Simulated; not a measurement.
# LaS (Fm-3m): cost and accuracy of phonon frequencies, part 2 of 2

Aim: how much do the phonons of LaS (Fm-3m) hang on the functional and the potentials, and what does each cost?

DFT PBEsol, scalar-relativistic, plane waves, PAW; PAW set soft_1 (the session's first sound run).

So far. Step 3 (Relaxing to small forces for the phonons): The forces vanish by symmetry and the pressure is 0.000 GPa, within the tolerances set. The cell now holds 24.45 Å³/atom.

## (4) Phonons at this level, cutoff 420 eV, level PBEsol, PAW; PAW set soft 1

Phonons at the base level, against which the other rungs are read.

File input.yaml:

```yaml
crystal:
  lattice:
    - [0.0, 2.9024576114, 2.9024576114]
    - [2.9024576114, 0.0, 2.9024576114]
    - [2.9024576114, 2.9024576114, 0.0]
  atoms:
    - { symbol: La, position: [0.0, 0.0, 0.0] }
    - { symbol: S, position: [0.5, 0.5, 0.5] }
kpoints:
  mp_grid: { grid: [12, 12, 12] }
hamiltonian:
  xc: pbesol
  pseudopotentials: { kind: paw, paw: { folder: soft_1 }, xc_functional: pbe }
scf:
  occupations: { method: methfessel_paxton, width: 0.2 }
output:
  eigenvalues: true
phonons:
  method: dfpt
```

On the command line:

```sh
> dft run input.yaml --threads 4 --pin off --max-ram 16384MiB --backend cpu --events-out ev --progress --plain --runs-dir out
```

Numbers of over 12 decimals in the logs are rounded to 6 here.

The program printed:

```text
[...]
Crystal: 2 atoms, lattice volume = 48.902 Å³
Basis set: ecut = 420 eV, 941 PW (Γ), exchange–correlation on 60×60×60 points (8 copies of the dense FFT grid, shifted against one another)
Bands: 13, of which v1, the nominal top of the filled ones, is band 9 counted from 1 (8 counted from 0)
Symmetry: 48 space group operations
k-points: 163 of 1728 (irreducible under 8 space group operations, time reversal used)
[...]
SCF iter   1: F=—  HF=-7051.010316 eV  |F-HF|=—  |Δ(HF+E_count)|=         —  Δρ=2.73e-2  dr2=5.84e-1  ethr=3.10e-3  ⟨swp⟩=5.0  Hψ=11316  notcnv=0
[...]
SCF iter   2: F=—  HF=-7050.869282 eV  |F-HF|=—  |Δ(HF+E_count)|=   1.41e-1  S|Δr|=    0.00e0  Δρ=1.23e-2  dr2=8.32e-2  ethr=3.10e-3  ⟨swp⟩=5.3  Hψ=19033  notcnv=0
automatic band count: the SCF goes on with 17 bands, as 13 were too few: they end inside the smearing window of the response
SCF iter   3: F=—  HF=-7050.851743 eV  |F-HF|=—  |Δ(HF+E_count)|=   1.75e-2  S|Δr|=    0.00e0  Δρ=4.66e-3  dr2=1.09e-2  ethr=4.90e-4  ⟨swp⟩=2.3  Hψ=5399  notcnv=0  defer=208
[...]
SCF iter  10: F=-7050.849440 eV  HF=-7050.849440 eV  |F-HF|=9.09e-13  |Δ(HF+E_count)|=  6.37e-12  S|Δr|=    0.00e0  Δρ=2.16e-8  dr2=8.93e-14  ethr=1.00e-12  ⟨swp⟩=10.7  Hψ=13328  notcnv=0
SCF 1 converged in 10 iterations: F = -7050.849440 eV  dr2 = 8.93e-14
[...]
DFPT response loops at Γ: preconditioner auto → Kerker (q_TF=auto, 2.288 Å⁻¹) (partly filled bands, converged f_vac=0.000); β = 1.00, the filter's whole step (`scf.mixing.beta` (0.50) is not read by the response loops under this deck's `scf.mixing.preconditioner`; to damp them name `kerker` or `kerker_dos`, under which they read `scf.mixing.beta`, and type it under 1.00, their step now; both keys bind the ground state too); Broyden in place of MSR1
SCF converged after 10 iterations
[...]
Free energy (F): -7050.849440 eV
[...]
Internal energy: -7050.850026 eV  (E = F + TS)
E sigma→0 (E₀):  -7050.849586 eV
Entropy (-TS):   0.000586 eV (0.293 meV/atom)
Fermi energy:    11.848432 eV
[...]
--- Band table (eV; the first three rows and the last of 163) ---
  k-point 0: bands = [... 5 lower, 8.6451, 8.6451, 8.6451, 12.0405, 12.0405, 12.0405, 13.0489, 13.0489, ... 4 higher]
  k-point 1: bands = [... 5 lower, 8.3903, 8.4887, 8.4887, 11.9986, 12.1448, 12.1448, 13.2225, 13.2225, ... 4 higher]
  k-point 2: bands = [... 5 lower, 7.8007, 8.1240, 8.1240, 11.9826, 12.4296, 12.4296, 13.5258, 13.5258, ... 4 higher]
  k-point 162: bands = [... 5 lower, 7.1228, 8.1804, 8.1804, 12.3320, 12.3320, 13.7025, 13.7025, 13.7645, ... 4 higher]
--- Phonons (Γ-DFPT): 2 representative perturbations + reference, on 163 of 1728 k-points (Σ response iterations 6) ---
  k mesh reduced under 8 symmetry operations, with k and −k counted as one. Each operation leaves every solved perturbation unchanged. A smaller set is not used because it would not reduce the number of displacements times k-points to solve
  ASR residual: 2.252e-5 → 0.000e0 eV/Å²; symmetrization residual: 1.507e-6 eV/Å²
  ASR residual per site (eV/Å²): 2.25e-5 9.01e-6
  Γ frequencies (cm⁻¹): 0.00 0.00 0.00 268.29 268.29 268.29
  non-analytic LO–TO correction: not included (Born effective charges unavailable; polar crystals: no LO–TO splitting at Γ)
```

Wall time 10 s (4 threads of Arm Neoverse V1, shared host); peak memory 0.7 GiB; 39 s of CPU time.

Numbers from this step:

* sum-rule residual before enforcement: 2.25e-5 eV/Å²
* point group: m-3m
* highest optical mode at the zone centre (no LO-TO term): 268.3 cm⁻¹
* lowest optical zone-centre mode: 268.3 cm⁻¹

Patterns of degenerate modes are one choice out of their space. The modes at Γ (shares of kinetic energy by element, %):

```
mode  frequency (cm⁻¹)  symmetry  La %  S %
   1               0.0  acoustic    81   19
   2               0.0  acoustic    81   19
   3               0.0  acoustic    81   19
   4             268.3       T1u    19   81
   5             268.3       T1u    19   81
   6             268.3       T1u    19   81
```

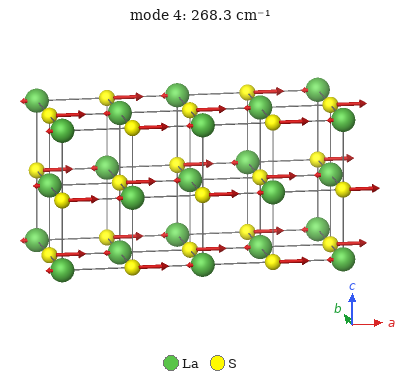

Displacement patterns of mode 4 at Γ; arrows are exaggerated. 2×1×1 conventional cells are drawn. Some periodic images of atoms are drawn too.

Acoustic zeros apart, the lowest mode solved is real, 268 cm⁻¹.

## (5) Relaxation at the next level, cutoff 420 eV, level LDA, PAW; PAW set soft 1

LDA is the simplest rung. It overbinds, so a smaller cell is to be expected. The cell is relaxed at this level first, starting from the base cell; the level goes from PBEsol, PAW; PAW set soft_1 to LDA, PAW; PAW set soft_1.

This step: DFT LDA, scalar-relativistic, plane waves, PAW; PAW set soft_1.

input.yaml, the sections that differ from step 4:

```yaml
hamiltonian:
  xc: lda
  pseudopotentials: { kind: paw, paw: { folder: soft_1 }, xc_functional: pbe }
output:
  forces: true
  stress: true
  eigenvalues: true
relax:
  adjacent_minimum: "off"
  f_tol: 0.001
  max_steps: 60
  cell: { stress_tol: 0.01 }
# crystal, kpoints, scf: as in step 4
# phonons: removed
```

The program printed:

```text
[...]
Crystal: 2 atoms, lattice volume = 48.902 Å³
Basis set: ecut = 420 eV, 941 PW (Γ)
Bands: 13, of which v1, the nominal top of the filled ones, is band 9 counted from 1 (8 counted from 0)
Symmetry: 48 space group operations
[...]
k-points: 72 of 1728
[...]
k-point 71: bands = [... 5 lower, 7.2167, 8.3451, 8.3451, 12.4369, 12.4369, 13.8019, 13.8019, 13.8669]
--- Relaxed structure (4 steps of the walk, 3 accepted, 1 SCFs on fresh bases) ---
[...]
cell:  # Å, volume = 47.9604 Å³
    - [0, 2.883705, 2.883705]
    - [2.883705, 0, 2.883705]
    - [2.883705, 2.883705, 0]
  atoms:
    - { symbol: La, position: [0, 0, 0] }
    - { symbol: S, position: [0.500000, 0.500000, 0.500000] }
[key lines of the parts left out:]
SCF converged after 6 iterations
Free energy (F): -6950.394701 eV
Fermi energy:    11.949592 eV
P = ⅓ Tr σ = 0.0009 GPa (0.009 kbar)
```

The job ended after 4.8 s (4 threads; peak memory 0.38 GiB; 17 s of CPU time).

Relaxation path:

```csv
step,energy less that of the first step (eV),largest force component (eV/Å),pressure (GPa),volume (Å³)
1,0.0000,0.0000,-1.77,48.90
2,0.0063,0.0000,2.90,46.61
3,-0.0054,0.0000,-0.09,48.01
4,-0.0054,0.0000,0.00,47.96
5*,-0.0053,0.0000,0.00,47.96
```

Relaxation steps marked * repeat the geometry before them on a plane-wave basis chosen anew for their cell, so energy and pressure can jump there. Relaxation step 2 was tried and not accepted.

Forces are held to the 48 operations that the run works with; a distortion that breaks them can't arise in this run.

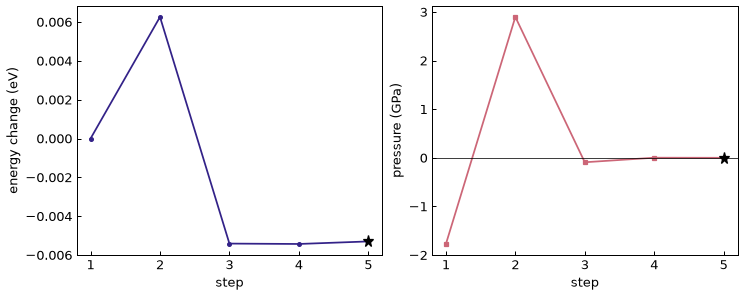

Energy and pressure along the relaxation. Stars mark steps on a basis chosen anew.

| conventional cell, symmetrised | before | after | change |
| --- | --- | --- | --- |
| a (Å) | 5.805 | 5.767 | -0.6 % |
| b (Å) | 5.805 | 5.767 | -0.6 % |
| c (Å) | 5.805 | 5.767 | -0.6 % |
| volume (Å³/atom) | 24.45 | 23.98 | -1.9 % |

Final coordinates:

```xyz
2
Lattice="0.0000 2.8837 2.8837 2.8837 0.0000 2.8837 2.8837 2.8837 0.0000" Properties=species:S:1:pos:R:3 pbc="T T T"
La    0.0000    0.0000    0.0000
S     2.8837    2.8837    2.8837
```

This step gave:

- pressure: 8.98e-4 GPa
- volume per atom: 23.98 Å³

The volume is 23.98 Å³/atom, -1.9 % against the base level.

## (6) Phonons at this level, cutoff 420 eV, level LDA, PAW; PAW set soft 1

Phonons at this level's own cell.

input.yaml, the sections that differ from step 5:

```yaml
crystal:
  lattice:
    - [0.0, 2.883704763, 2.883704763]
    - [2.883704763, 0.0, 2.883704763]
    - [2.883704763, 2.883704763, 0.0]
  atoms:
    - { symbol: La, position: [0.0, 0.0, 0.0] }
    - { symbol: S, position: [0.5, 0.5, 0.5] }
output:
  eigenvalues: true
phonons:
  method: dfpt
# kpoints, hamiltonian, scf: as in step 5
# relax: removed
```

The program printed:

```text
[...]
Crystal: 2 atoms, lattice volume = 47.960 Å³
Basis set: ecut = 420 eV, 941 PW (Γ), exchange–correlation on 60×60×60 points (8 copies of the dense FFT grid, shifted against one another)
Bands: 13, of which v1, the nominal top of the filled ones, is band 9 counted from 1 (8 counted from 0)
Symmetry: 48 space group operations
k-points: 163 of 1728 (irreducible under 8 space group operations, time reversal used)
[...]
k-point 2: bands = [... 5 lower, 7.9162, 8.2347, 8.2347, 12.0839, 12.5339, 12.5339, 13.6440, 13.6440, ... 4 higher]
  k-point 162: bands = [... 5 lower, 7.2166, 8.3451, 8.3451, 12.4369, 12.4369, 13.8019, 13.8019, 13.8669, ... 4 higher]
[...]
ASR residual: 1.744e-4 → 0.000e0 eV/Å²; symmetrization residual: 2.205e-6 eV/Å²
  ASR residual per site (eV/Å²): 1.74e-4 5.64e-5
  Γ frequencies (cm⁻¹): 0.00 0.00 0.00 275.56 275.56 275.56
[...]
[key lines of the parts left out:]
SCF converged after 9 iterations
Free energy (F): -6950.394701 eV
Fermi energy:    11.949592 eV
```

Run time: 10 s. Hardware: 4 threads; peak memory 0.67 GiB; 38 s of CPU time.

The highest optical mode at the zone centre (no LO-TO term) is 275.6 cm⁻¹, +7.3 cm⁻¹ against the base run, at a volume -1.9 % from the base.

## (7) Relaxation at the next level, cutoff 500 eV, level r2SCAN, PAW; PAW set soft 1

The meta-GGA r2SCAN uses the kinetic energy density and often gives cells nearer experiment than a GGA. The cell is relaxed at this level first, starting from the base cell; the level goes from PBEsol, PAW; PAW set soft_1 to r2SCAN, PAW; PAW set soft_1, with a cutoff of 500 eV.

This step: DFT r2SCAN, scalar-relativistic, plane waves, PAW; PAW set soft_1.

File input.yaml:

```yaml
crystal:
  lattice:
    - [0.0, 2.9024576114, 2.9024576114]
    - [2.9024576114, 0.0, 2.9024576114]
    - [2.9024576114, 2.9024576114, 0.0]
  atoms:
    - { symbol: La, position: [0.0, 0.0, 0.0] }
    - { symbol: S, position: [0.5, 0.5, 0.5] }
kpoints:
  mp_grid: { grid: [12, 12, 12] }
hamiltonian:
  xc: r2scan
  pseudopotentials: { kind: paw, paw: { folder: soft_1 } }
scf:
  occupations: { method: methfessel_paxton, width: 0.2 }
output:
  forces: true
  stress: true
  eigenvalues: true
relax:
  adjacent_minimum: "off"
  f_tol: 0.001
  max_steps: 60
  cell: { stress_tol: 0.01 }
```

The program printed:

```text
[...]
Crystal: 2 atoms, lattice volume = 48.902 Å³
Basis set: ecut = 500 eV, 1243 PW (Γ), exchange–correlation on 120×120×120 points (64 copies of the dense FFT grid, shifted against one another)
Bands: 13, of which v1, the nominal top of the filled ones, is band 9 counted from 1 (8 counted from 0)
Symmetry: 48 space group operations
[...]
k-points: 72 of 1728
[...]
k-point 71: bands = [... 5 lower, 6.5851, 7.5264, 7.5264, 12.1959, 12.1959, 13.5868, 13.5868, 13.6354]
--- Relaxed structure (5 steps of the walk, 4 accepted, 1 SCFs on fresh bases) ---
[...]
cell:  # Å, volume = 51.0357 Å³
    - [0, 2.944069, 2.944069]
    - [2.944069, 0, 2.944069]
    - [2.944069, 2.944069, 0]
  atoms:
    - { symbol: La, position: [0, 0, 0] }
    - { symbol: S, position: [0.500000, 0.500000, 0.500000] }
[key lines of the parts left out:]
SCF converged after 6 iterations
Free energy (F): -7175.557643 eV
Fermi energy:    11.717207 eV
P = ⅓ Tr σ = -0.0004 GPa (-0.004 kbar)
```

The job ended after 14 s (4 threads; peak memory 0.56 GiB; 53 s of CPU time).

Relaxation path:

```
step  energy less that of the first step (eV)  largest force component (eV/Å)  pressure (GPa)  volume (Å³)
   1                                   0.0000                          0.0000            3.95        48.90
   2                                   0.0237                          0.0000           -4.51        54.28
   3                                  -0.0247                          0.0000           -0.38        51.27
   4                                  -0.0250                          0.0000           -0.01        51.04
   5                                  -0.0250                          0.0000            0.00        51.04
  6*                                  -0.0253                          0.0000            0.00        51.04
```

Relaxation steps marked * repeat the geometry before them on a plane-wave basis chosen anew for their cell, so energy and pressure can jump there. Relaxation step 2 was tried and not accepted.

Forces are held to the 48 operations that the run works with; a distortion that breaks them can't arise in this run.

```
conventional cell, symmetrised  before  after  change
                         a (Å)   5.805  5.888  +1.4 %
                         b (Å)   5.805  5.888  +1.4 %
                         c (Å)   5.805  5.888  +1.4 %
              volume (Å³/atom)   24.45  25.52  +4.4 %
```

Final coordinates:

```cif
data_structure
_symmetry_space_group_name_H-M 'P 1'
_symmetry_Int_Tables_number 1
_cell_length_a 4.1635
_cell_length_b 4.1635
_cell_length_c 4.1635
_cell_angle_alpha 60.000
_cell_angle_beta 60.000
_cell_angle_gamma 60.000
_cell_volume 51.04
loop_
_atom_site_label
_atom_site_type_symbol
_atom_site_fract_x
_atom_site_fract_y
_atom_site_fract_z
_atom_site_occupancy
La1 La 0.00000 0.00000 0.00000 1
S2 S 0.50000 0.50000 0.50000 1
```

Numbers from this step:

| Quantity | Value |
| --- | --- |
| pressure | -4.28e-4 GPa |
| volume per atom | 25.52 Å³ |

The volume is 25.52 Å³/atom, +4.4 % against the base level.

## (8) Phonons at this level, cutoff 500 eV, level r2SCAN, PAW; PAW set soft 1

Phonons at this level's own cell.

input.yaml, the sections that differ from step 7:

```yaml
crystal:
  lattice:
    - [0.0, 2.9440686474, 2.9440686474]
    - [2.9440686474, 0.0, 2.9440686474]
    - [2.9440686474, 2.9440686474, 0.0]
  atoms:
    - { symbol: La, position: [0.0, 0.0, 0.0] }
    - { symbol: S, position: [0.5, 0.5, 0.5] }
output:
  eigenvalues: true
phonons:
  method: dfpt
# kpoints, hamiltonian, scf: as in step 7
# relax: removed
```

The program printed:

```text
[...]
Crystal: 2 atoms, lattice volume = 51.036 Å³
Basis set: ecut = 500 eV, 1291 PW (Γ), exchange–correlation on 160×160×160 points (125 copies of the dense FFT grid, shifted against one another)
Bands: 13, of which v1, the nominal top of the filled ones, is band 9 counted from 1 (8 counted from 0)
Symmetry: 48 space group operations
k-points: 163 of 1728 (irreducible under 8 space group operations, time reversal used)
[...]
k-point 2: bands = [... 5 lower, 7.2525, 7.5445, 7.5445, 11.8587, 12.2776, 12.2776, 13.3778, 13.3778, ... 4 higher]
  k-point 162: bands = [... 5 lower, 6.5851, 7.5264, 7.5264, 12.1959, 12.1959, 13.5868, 13.5868, 13.6354, ... 4 higher]
[...]
ASR residual: 8.528e-4 → 0.000e0 eV/Å²; symmetrization residual: 4.016e-6 eV/Å²
  ASR residual per site (eV/Å²): 7.89e-6 8.53e-4
  Γ frequencies (cm⁻¹): 0.00 0.00 0.00 258.45 258.45 258.45
[...]
[key lines of the parts left out:]
SCF converged after 10 iterations
Free energy (F): -7175.557645 eV
Fermi energy:    11.717206 eV
```

The job ended after 34 s (4 threads; peak memory 1.6 GiB; 2.2 min of CPU time).

Patterns of degenerate modes are one choice out of their space. Modes at Γ, with each element's share of the kinetic energy:

| mode | frequency (cm⁻¹) | symmetry | La % | S % |
| --- | --- | --- | --- | --- |
| 1 | 0.0 | acoustic | 81 | 19 |
| 2 | 0.0 | acoustic | 81 | 19 |
| 3 | 0.0 | acoustic | 81 | 19 |
| 4 | 258.4 | T1u | 19 | 81 |
| 5 | 258.4 | T1u | 19 | 81 |
| 6 | 258.4 | T1u | 19 | 81 |

The highest optical mode at the zone centre (no LO-TO term) is 258.4 cm⁻¹, -9.8 cm⁻¹ against the base run, at a volume +4.4 % from the base.

## (9) The series together

Times are for 4 threads of Arm Neoverse V1, shared host. Results by setting:

```
no.                        level  highest optical mode at the zone centre (no LO-TO term) (cm⁻¹)  volume per atom (Å³)  time  memory (GiB)
  1  PBEsol, PAW; PAW set soft_1                                                           268.3                 24.45  10 s          0.70
  2     LDA, PAW; PAW set soft_1                                                           275.6                 23.98  10 s          0.67
  3  r2SCAN, PAW; PAW set soft_1                                                           258.4                 25.52  34 s           1.6
```

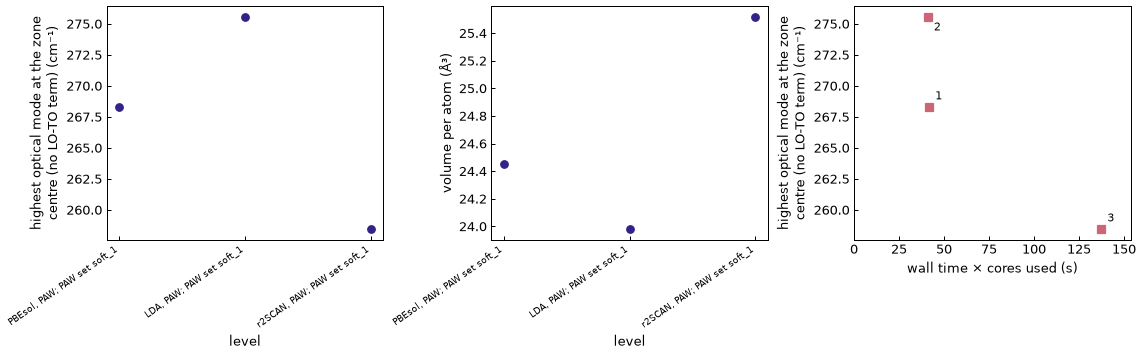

The series as plots; the last panel sets the first result against cost, with the runs numbered as in the table.

## (10) The ladder

All rungs together, with their cost.

Cost is the CPU time of the rung's last relaxation and its phonon run. Ladder, by row:

```csv
level,volume (Å³/atom),gap on mesh (eV),highest optical mode at Γ (cm⁻¹),"lowest solved mode, acoustic zeros apart (cm⁻¹)",highest frequency (cm⁻¹),zero-point energy (eV/cell),mean ε∞,core-minutes
"PBEsol, PAW; PAW set soft_1",24.45,0,268.3,268.3,–,–,–,0.9
"LDA, PAW; PAW set soft_1",23.98,0,275.6,275.6,–,–,–,0.9
"r2SCAN, PAW; PAW set soft_1",25.52,0,258.4,258.4,–,–,–,3.1
```

## (11) Results

```yaml
highest_optical_mode_at_the_zone_centre_no_lo_to_term_pbesol_paw_paw_set_soft_1: 268 cm⁻¹
highest_optical_mode_at_the_zone_centre_no_lo_to_term_lda_paw_paw_set_soft_1: 276 cm⁻¹
highest_optical_mode_at_the_zone_centre_no_lo_to_term_r2scan_paw_paw_set_soft_1: 258 cm⁻¹
```

No cheaper rung comes within 2 % of the dearest one (r2SCAN, PAW; PAW set soft_1, 258 cm⁻¹) in this frequency. Cost alone does not say which rung is right; that takes a measurement or a higher method. Across the rungs the highest optical mode at the zone centre (no LO-TO term) spans 258 cm⁻¹ (r2SCAN, PAW; PAW set soft_1) to 276 cm⁻¹ (LDA, PAW; PAW set soft_1), a spread of 6.4 % of the base value, while the cell spans 23.98 (LDA, PAW; PAW set soft_1) to 25.52 Å³/atom (r2SCAN, PAW; PAW set soft_1). Rung by rung, a larger cell goes with a softer mode, which suggests that volume drives much of the spread. The phonon runs cost from 38 s (LDA, PAW; PAW set soft_1) to 2.2 min (r2SCAN, PAW; PAW set soft_1) of CPU time. With no gap, or one that is small against the smearing, the frequencies hang on the k mesh and the smearing, most of all near Kohn anomalies. The phonon runs are without spin polarisation, although the cell has an odd electron count. Spin-orbit coupling is left out, which can matter for the heavy elements here. The PAW files were made for PBE and serve the other functionals too. These are harmonic frequencies at zero temperature: anharmonic shifts, linewidths and thermal expansion are left out.

[Logs are printed without paths, hosts, clocks, repeated set-up lines and the standing remarks that a program may print on its own settings, such as how far it seeks lower states.]

[Hosts, paths, dates, database ids (printed as entryN), source tags and the programs' standing remarks are cut or masked in the printed files.]
